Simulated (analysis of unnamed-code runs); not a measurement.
# Levels of Se_Bi in a monolayer of Bi₂Se₃

Se on a Bi site (Se_Bi) in a single layer of Bi₂Se₃, cut from the R3̄m crystal, in a cell of 45 atoms before the defect (PBE). Dots mark filled levels, one electron each.

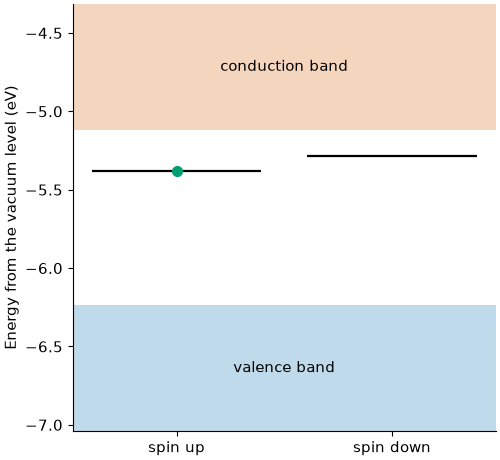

The host's gap runs from 6.24 to 5.12 eV below the vacuum, so it is 1.12 eV wide. Gaps by PBE fall short of measured ones as a rule, and spin–orbit coupling, left out here, shifts the band edges too. More than 0.15 eV from its edges the defect has one filled level, 0.86 eV (spin up) above the valence edge, and one empty one, 0.95 eV (spin down) above the valence edge. With a total moment of 1 μB the two spins have different levels. The neutral defect costs 2.27 eV under Bi-rich and 0.68 eV under Se-rich conditions. Only a total moment of 1 μB was run, so a state with another moment may lie lower. Seven more levels (seven filled) lie closer to the band edges and are left out, since in such a cell they can't be told from the host's. The layer was cut from the bulk crystal; whether it can stand alone isn't tested. These are one-particle levels of the neutral defect at the zone centre; they show where charge could go, not at which Fermi level the charge changes.

Unless a measurement is named, the values are calculated.

Measured cost of this study's runs, whether or not they are used above (cutoff 420 eV), all on 4 threads of Arm Neoverse V2, shared host:

| run | level | formula | atoms | k-mesh | wall time |
| --- | --- | --- | --- | --- | --- |
| cell relaxation | PBE | Bi2Se3 | 5 | 9×9×1 | 20 s |
| SCF | PBE | Bi2Se3 | 45 | 1×1×1 | 16 s |
| relaxation of atoms | PBE | Bi2Se3 | 45 | 1×1×1 | 73 s |
| SCF and bands | PBE | Bi2Se3 | 5 | 3×3×1 | 9.3 s |
| relaxation of atoms | PBE, spin-polarised | Bi17Se28 | 45 | 1×1×1 | 4.4 min |
| SCF and DOS | PBE, spin-polarised | Bi17Se28 | 45 | 1×1×1 | 4.8 min |
